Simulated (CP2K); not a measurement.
Input file:

```
&GLOBAL
  PROJECT mn_scf
  RUN_TYPE ENERGY_FORCE
  PRINT_LEVEL LOW
&END GLOBAL
&FORCE_EVAL
  METHOD QS
  STRESS_TENSOR ANALYTICAL
  &DFT
    BASIS_SET_FILE_NAME BASIS_MOLOPT_UCL
    POTENTIAL_FILE_NAME GTH_POTENTIALS
    UKS T
    MULTIPLICITY 9
    &MGRID
      CUTOFF 500
      REL_CUTOFF 60
      NGRIDS 5
    &END MGRID
    &QS
      METHOD GPW
      EPS_DEFAULT 1.0E-10
    &END QS
    &KPOINTS
      SCHEME MONKHORST-PACK 12 12 7
      GAMMA_CENTERED T
      SYMMETRY T
      SYMMETRY_BACKEND SPGLIB
    &END KPOINTS
    &SCF
      SCF_GUESS ATOMIC
      EPS_SCF 1.0E-6
      MAX_SCF 150
      ADDED_MOS 16 24
      CHOLESKY OFF
      EPS_EIGVAL 1.0E-7
      &DIAGONALIZATION ON
        ALGORITHM STANDARD
      &END DIAGONALIZATION
      &MIXING ON
        METHOD PULAY_MIXING
        ALPHA 0.4
        BETA 1.5
        NBUFFER 6
      &END MIXING
      &SMEAR ON
        METHOD FERMI_DIRAC
        ELECTRONIC_TEMPERATURE [K] 580.226
      &END SMEAR
    &END SCF
    &XC
      &XC_FUNCTIONAL PBE
      &END XC_FUNCTIONAL
    &END XC
    &PRINT
      &KPOINTS ON
      &END KPOINTS
      &MULLIKEN ON
      &END MULLIKEN
      &MO ON
        ENERGIES T
        OCCUPATION_NUMBERS T
        &EACH
          QS_SCF 0
        &END EACH
        ADD_LAST NUMERIC
      &END MO
      &LOWDIN ON
      &END LOWDIN
      &HIRSHFELD ON
        SHAPE_FUNCTION DENSITY
      &END HIRSHFELD
      &E_DENSITY_CUBE ON
        STRIDE 2
      &END E_DENSITY_CUBE
      &V_HARTREE_CUBE ON
        STRIDE 2
      &END V_HARTREE_CUBE
      &ELF_CUBE ON
        STRIDE 2
      &END ELF_CUBE
    &END PRINT
  &END DFT
  &SUBSYS
    &CELL
      ABC 2.4836457705 2.4836457706 4.0261950000
      ALPHA_BETA_GAMMA 90.0000000000 90.0000000000 120.0000000005
      PERIODIC XYZ
    &END CELL
    &COORD
      SCALED
      Mn  0.3406050000 0.6765870000 0.2463550000
      Mn  0.7231940000 0.3678500000 0.7501900000
    &END COORD
    &KIND Mn
      BASIS_SET TZVP-MOLOPT-SR-GTH-q15
      POTENTIAL GTH-PBE-q15
      MAGNETIZATION 4.0
    &END KIND
    &PRINT
      &ATOMIC_COORDINATES ON
      &END ATOMIC_COORDINATES
      &CELL ON
      &END CELL
    &END PRINT
  &END SUBSYS
  &PRINT
    &FORCES ON
    &END FORCES
    &STRESS_TENSOR ON
    &END STRESS_TENSOR
  &END PRINT
&END FORCE_EVAL
```

Command:

```sh
OMP_NUM_THREADS=1 cp2k.psmp -i mn_scf.inp -o mn_scf.out
```

Below, planes, directions and counts refer to the conventional cell (a = 4.30 Å, b = 2.48 Å, c = 4.03 Å, α = 90.00°, β = 90.00°, γ = 90.00°).

Space group C2/m; a structure from a database of computed crystals, not necessarily the ambient phase; changed on purpose from its base cell (atoms moved at random by about 0.05 A); spin-polarised, but the moments vanished.

Method: CP2K 2026.2, Kohn-Sham DFT of a periodic cell, PBE, GTH-PBE with UZH-TZVP basis (short-range sets on d metals).

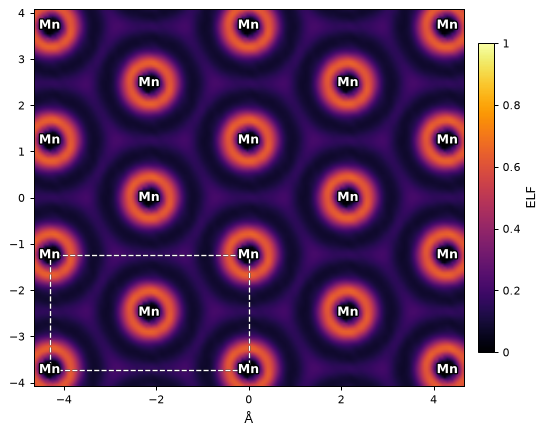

Mn. ELF of the up spins on the (001) plane of the conventional cell.

### What does the map show?

The plane passes through Mn nuclei. Mn–Mn (2.48 Å): the ELF is about 0.15 at the midpoint. The features right at Mn lie inside the core regions, where the map follows smoothed inner orbitals and isn't to be read closely.

Timing: the PBE single point behind this (2 atoms in its input) needed 10 min (wall time) on one thread of Arm Neoverse V1. The host was shared with other jobs, which can slow a run.
